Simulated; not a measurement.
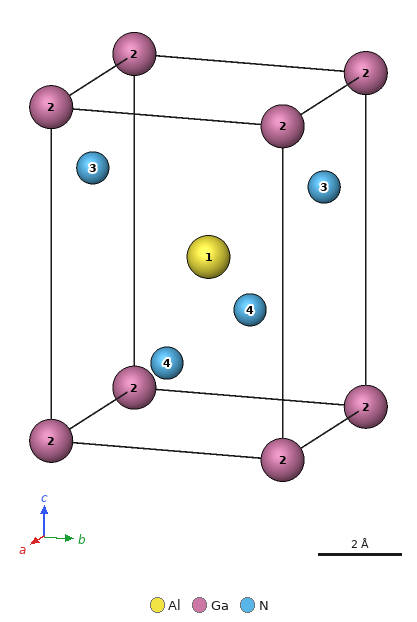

Figure 1. The structure as given in the input (ball-and-stick view of the cell of the calculation, seen slightly off an axis; atoms are numbered from 1 in the order of the input).

AlGaN₂: single-point calculation

- system: AlGaN₂ (P-4m2, 4 atoms in the cell)
- method: DFT, PBEsol, plane waves, PAW, no spin polarisation

The structure derives from a Materials Project entry. Some settings of this run were made unusual or wrong on purpose. Figures and captions count atoms from 1; the log counts them from 0 in places.

**Input**
```yaml
crystal:
  lattice:
    - [5.99475131, 0.0, 0.0]
    - [0.0, 5.99475131, 0.0]
    - [0.0, 0.0, 8.35984202]
  atoms:
    - { symbol: Al, position: [0.5, 0.5, 0.5] }
    - { symbol: Ga, position: [0.0, 0.0, 0.0] }
    - { symbol: "N", position: [0.5, 0.0, 0.73826481] }
    - { symbol: "N", position: [0.0, 0.5, 0.26173519] }
basis:
  ecutwfc: 420
kpoints:
  mp_grid: { grid: [8, 8, 6] }
hamiltonian:
  xc: pbesol
scf:
  occupations: { method: gaussian, width: 0.05 }
  max_iter: 100
output:
  forces: true
  eigenvalues: true
  stress: true
```

Launch command:
```bash
dft run input.yaml --threads 1 --pin off --max-ram 2560MiB --backend cpu --events-out ev --progress --plain --runs-dir out
```

**What the program printed**
```
Engine: dft, aarch64-unknown-linux-gnu
Pseudopotentials: kind: paw
Pseudopotential: Al, paw, valence charge 3, recommended cutoff 420 eV (normal), Al.paw
Pseudopotential: Ga, paw, valence charge 13, recommended cutoff 420 eV (normal), Ga.paw
Pseudopotential: N, paw, valence charge 5, recommended cutoff 420 eV (normal), N.paw
Functional definition: PBEsol
  exchange = pbesol_x
  correlation = pbesol_c
Crystal: 4 atoms, lattice volume = 300.428 Å³
Basis set: ecut = 420 eV, 5847 PW (Γ), exchange–correlation on 90×90×120 points (8 copies of the dense FFT grid, shifted against one another)
Bands: 17, of which v1, the nominal top of the filled ones, is band 13 counted from 1 (12 counted from 0)
Symmetry: 8 space group operations
Space group: P-4m2 (ITA 115), of the structure as read, at distance tolerance 6.7e-5 Å
k-points: 60 of 384 (time reversal used)
Non-local potential: Al, projectors of the file, l = 0: 2, l = 1: 2, l = 2: 1
Non-local potential: Ga, projectors of the file, l = 0: 2, l = 1: 2, l = 2: 3, l = 3: 1
Non-local potential: N, projectors of the file, l = 0: 2, l = 1: 2, l = 2: 1
PAW form: soft (Blöchl's): semilocal exchange-correlation on the pseudo side does not see the compensation charge
PAW frozen core: Al, regenerated for the run's functional, and the local potential with it (the file was generated under x = pbe(κ = 0.804, μ = 0.2195149727645171), c = pbe(β = 0.06672455060314922))
PAW frozen core: Ga, regenerated for the run's functional, and the local potential with it (the file was generated under x = pbe(κ = 0.804, μ = 0.2195149727645171), c = pbe(β = 0.06672455060314922))
PAW frozen core: N, regenerated for the run's functional, and the local potential with it (the file was generated under x = pbe(κ = 0.804, μ = 0.2195149727645171), c = pbe(β = 0.06672455060314922))
PAW one-centre angular grid: Al, 110 points (default); XC on 64 Gauss nodes
PAW one-centre angular grid: Ga, 590 points (default); XC on 64 Gauss nodes
PAW one-centre angular grid: N, 110 points (default); XC on 64 Gauss nodes
Initial density: superposition of atomic densities (neutral atoms: chi_scale 0, normalization atom), corrected by the library's trained network
Initial wavefunctions: pseudopotential atomic-orbital guess
Functional: x = pbesol(κ = 0.804, μ = 0.12345679012345678), c = pbesol(β = 0.046)
SCF iter   1: F=—  HF=-5007.384287 eV  |F-HF|=—  |Δ(HF+E_count)|=         —  Δρ=3.43e-3  dr2=6.18e-2  ethr=1.77e-3  ⟨swp⟩=5.9  Hψ=4476  notcnv=0
preconditioner: auto → LDOS  [metal: Δε(μ)=0.002 eV  Ē_g=2.525 eV  σ=0.050 eV  W_gap=0.02  n_scr=28 (ndim 8)  ℏωp=7.4 eV  f_vac=0.388  D(μ)=17.21/eV (n_scr^D=156)  β→1.0]
SCF iter   2: F=—  HF=-5007.391640 eV  |F-HF|=—  |Δ(HF+E_count)|=   7.35e-3  Δρ=4.87e-3  dr2=3.09e-2  ethr=2.38e-4  ⟨swp⟩=3.0  Hψ=2640  notcnv=0
SCF iter   3: F=—  HF=-5007.390736 eV  |F-HF|=—  |Δ(HF+E_count)|=   9.04e-4  Δρ=4.63e-3  dr2=2.55e-2  ethr=1.19e-4  ⟨swp⟩=2.0  Hψ=2040  notcnv=0
SCF iter   4: F=—  HF=-5007.388226 eV  |F-HF|=—  |Δ(HF+E_count)|=   2.51e-3  Δρ=1.27e-3  dr2=3.02e-3  ethr=9.80e-5  ⟨swp⟩=1.0  Hψ=1020  notcnv=0
SCF iter   5: F=—  HF=-5007.387381 eV  |F-HF|=—  |Δ(HF+E_count)|=   8.46e-4  Δρ=4.59e-4  dr2=5.51e-4  ethr=1.16e-5  ⟨swp⟩=2.0  Hψ=1464  notcnv=0
SCF iter   6: F=—  HF=-5007.387479 eV  |F-HF|=—  |Δ(HF+E_count)|=   9.86e-5  Δρ=1.11e-4  dr2=5.13e-5  ethr=2.12e-6  ⟨swp⟩=1.7  Hψ=1282  notcnv=0
SCF iter   7: F=—  HF=-5007.387474 eV  |F-HF|=—  |Δ(HF+E_count)|=   4.95e-6  Δρ=4.07e-5  dr2=5.33e-6  ethr=1.97e-7  ⟨swp⟩=2.0  Hψ=1781  notcnv=0
SCF iter   8: F=—  HF=-5007.387482 eV  |F-HF|=—  |Δ(HF+E_count)|=   7.62e-6  Δρ=7.51e-6  dr2=3.92e-7  ethr=2.05e-8  ⟨swp⟩=2.0  Hψ=1396  notcnv=0
SCF iter   9: F=-5007.387482 eV  HF=-5007.387482 eV  |F-HF|=5.54e-8  |Δ(HF+E_count)|=   2.23e-7  Δρ=4.17e-6  dr2=8.92e-8  ethr=3.85e-10  ⟨swp⟩=6.1  Hψ=4233  notcnv=0
SCF 1 converged in 9 iterations: F = -5007.387482 eV  dr2 = 8.92e-8
  greatest PAW one-centre occupation: 0.996 electrons in one spin orbital (limit 2), on the Ga atom at site 1 (counted from 0), in its partial waves of l = 2
```

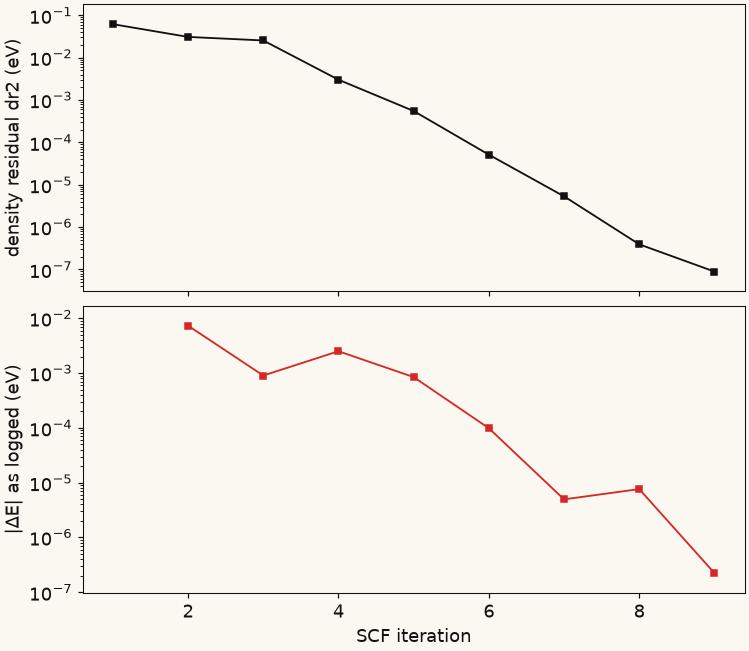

Figure 2. Convergence of the self-consistent field: density residual dr2 and size of the energy change against the SCF iteration. The residual falls at every step.

```
SCF converged after 9 iterations
Free energy (F): -5007.387482 eV
Harris-Foulkes:  -5007.387482 eV  (|F-HF|=5.54e-8)
Internal energy: -5007.366326 eV  (E = F + TS)
E sigma→0 (E₀):  -5007.376904 eV
Entropy (-TS):   -0.021156 eV (-5.289 meV/atom)
Fermi energy:    -2.589746 eV
--- Per-component energies (eV) ---
  E_band       = -285.987284
  E_kinetic    = 356.647162
  E_local      = -3749.346095  (includes V_loc(G=0)·N_el)
  E_nonlocal   = 527.392400
  E_hartree    = 1613.708478
  E_xc         = -207.051334
  E_vxc        = -211.794843  (∫ρ·V_xc dr)
  E_paw        = -2637.733270  (= ΣΔE_a)
  E_vpaw       = -436.299021  (= ΣTr[D̂ρ^β])
  E_aug_tail   = 0.000057  (compensation charges beyond the density's cutoff)
  E_ewald      = -911.922039
  E_core_change = 0.938314  (= ΣΔE_core)
  E_smearing   = -0.021156  (= −TS)
  E_closure    = -0.000000  (closes the sum)
  Σ components = -5007.387482   (vs F -5007.387482, Δ=0.00e0)
--- Forces (eV/Å), atoms counted from 1 ---
  atom   1  Al    -0.00000000     0.00000000     0.00000000
  atom   2  Ga    -0.00000000     0.00000000     0.00000000
  atom   3  N      0.00000000     0.00000000    -0.12751062
  atom   4  N      0.00000000     0.00000000     0.12751062
  max |Σ_I F_I| component: 8.67e-18 eV/Å
--- Stress (GPa, compression-positive) ---
       -3.237404       0.000000      -0.000000
        0.000000      -3.237404       0.000000
       -0.000000       0.000000      -3.092146
  P = ⅓ Tr σ = -3.1890 GPa (-31.890 kbar)
--- Band table (eV; the first three rows and the last of 60) ---
  k-point 0: bands = ["-18.2564", "-18.2552", "-18.2517", "-18.2514", "-18.2514", "-13.6844", "-13.6723", "-7.5241", "-5.9195", "-2.7871", "-2.7871", "-2.5849", "-2.5849", "-2.5798", "-2.4043", "-0.9058", "-0.2058"]
  k-point 1: bands = ["-18.2564", "-18.2552", "-18.2517", "-18.2514", "-18.2514", "-13.6836", "-13.6731", "-7.5242", "-5.9197", "-2.7756", "-2.7756", "-2.5978", "-2.5978", "-2.5679", "-2.4141", "-0.8746", "-0.2179"]
  k-point 2: bands = ["-18.2564", "-18.2552", "-18.2517", "-18.2514", "-18.2514", "-13.6815", "-13.6752", "-7.5244", "-5.9203", "-2.7455", "-2.7455", "-2.6307", "-2.6307", "-2.5366", "-2.4420", "-0.7801", "-0.4155"]
  k-point 59: bands = ["-18.2564", "-18.2550", "-18.2516", "-18.2515", "-18.2515", "-13.6727", "-13.6727", "-7.5137", "-5.9392", "-2.8398", "-2.8044", "-2.7947", "-2.7947", "-2.4178", "-2.2753", "-0.6188", "-0.6188"]
```

**What the run reported**

| quantity | value |
| --- | --- |
| outcome | converged |
| space group (tolerance 0.01 Å) | P-4m2 (115) |
| electrons treated | 26 |
| free energy | −5007.3875 eV |
| Fermi energy | −2.590 eV |
| gap on the k-point mesh | none (metallic) |
| pressure | −3.19 GPa |
| largest force (length of the vector) | 0.128 eV/Å |
| hardware | 1 thread of Arm Neoverse V2, 24 GiB of memory available, shared host |
| wall time | 27 s |
| peak memory | 0.59 GiB |

This input holds a deliberate fault: a lattice typed in bohr (`crystal.lattice`). Numbers in bohr are read as ångström, so the cell is 1.89 times too large and the atoms hardly bond. The run converged all the same; its numbers are those of the faulty input and shouldn't be used.
